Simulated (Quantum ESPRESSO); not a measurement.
# Neighbours in TiAl₃, shell by shell

TiAl₃ (space group I4/mmm, No. 139), with a = 3.774 Å and c = 8.455 Å. Cell and atoms were relaxed with PBEsol with D3(BJ) dispersion in Quantum ESPRESSO.

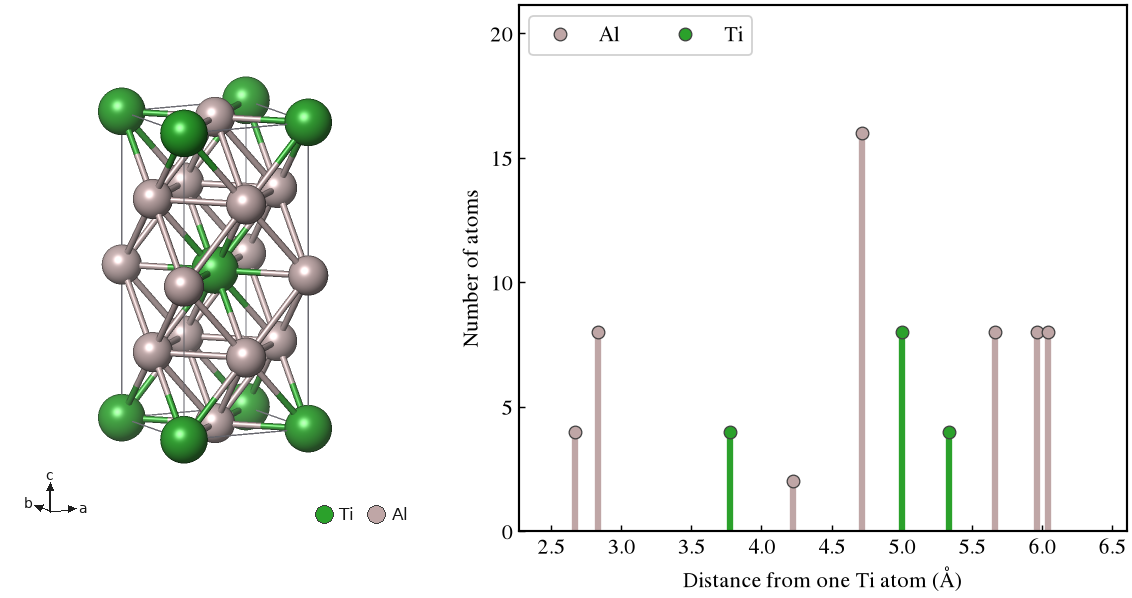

Counting outward from one Ti, the atoms come in shells: 4 Al at 2.67 Å, 8 Al at 2.83 Å, 4 Ti at 3.77 Å and 2 Al at 4.23 Å. A pair distribution function has its peaks at these distances, each broadened by the atoms' motion. The nearest other Ti atoms lie 3.77 Å away, 1.41 times as far as the first shell.

| distance (Å) | element | atoms |
| --- | --- | --- |
| 2.669 | Al | 4 |
| 2.833 | Al | 8 |
| 3.774 | Ti | 4 |
| 4.227 | Al | 2 |
| 4.719 | Al | 16 |
| 4.999 | Ti | 8 |
| 5.337 | Ti | 4 |
| 5.667 | Al | 8 |
| 5.967 | Al | 8 |
| 6.043 | Al | 8 |

The structure is taken as given: this run doesn't tell whether it is the form that the compound takes at room conditions.

The run (Quantum ESPRESSO's pw.x, cell relaxation, PBEsol+D3(BJ), TiAl3, 4 atoms, k-mesh 12×12×12, cutoff 1142.9 eV) took 4.6 min on 8 MPI ranks of Arm Neoverse V1, shared host.

[This study's Quantum ESPRESSO runs used version 7.5.]
